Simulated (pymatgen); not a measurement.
# Simulated X-ray powder pattern of Sr₂GaSbO₆

Sr₂GaSbO₆ (space group I4/m, No. 87); a = 5.595 Å and c = 8.106 Å (computed by DFT). The X-ray powder pattern was calculated from the crystal structure from 5° to 75° for Co Kα₁ radiation (1.7890 Å) (kinematic theory, neutral, spherical atoms, the atoms at rest). Lines under 0.5 % of the strongest are left out.

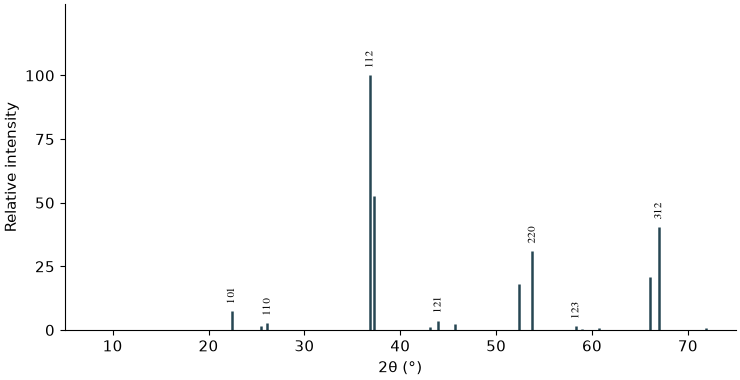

The strongest line is (112) at 2θ = 36.84°, which by Bragg's law belongs to a spacing of 2.831 Å. The next strongest, (200) at 37.30°, reaches 52 % of it. No line with an odd h + k + l appears, since the cell is body-centred. Towards low angles the pattern ends with (101) at 22.40°, from planes 4.604 Å apart.

The nine strongest lines:

| 2θ (°) | d (Å) | hkl | planes | relative intensity |
| --- | --- | --- | --- | --- |
| 22.40 | 4.604 | 101 | 8 | 7 |
| 26.14 | 3.956 | 110 | 4 | 3 |
| 36.84 | 2.831 | 112 | 8 | 100 |
| 37.30 | 2.797 | 200 | 4 | 52 |
| 43.94 | 2.391 | 121 | 16 | 4 |
| 52.39 | 2.026 | 004 | 2 | 18 |
| 53.77 | 1.978 | 220 | 4 | 31 |
| 66.06 | 1.641 | 204 | 8 | 21 |
| 66.96 | 1.621 | 312 | 16 | 40 |

Cost of the run (pymatgen, X-ray powder pattern, Sr2GaSbO6): 2.3 s of wall time on 1 thread of Arm Neoverse N1, shared host.
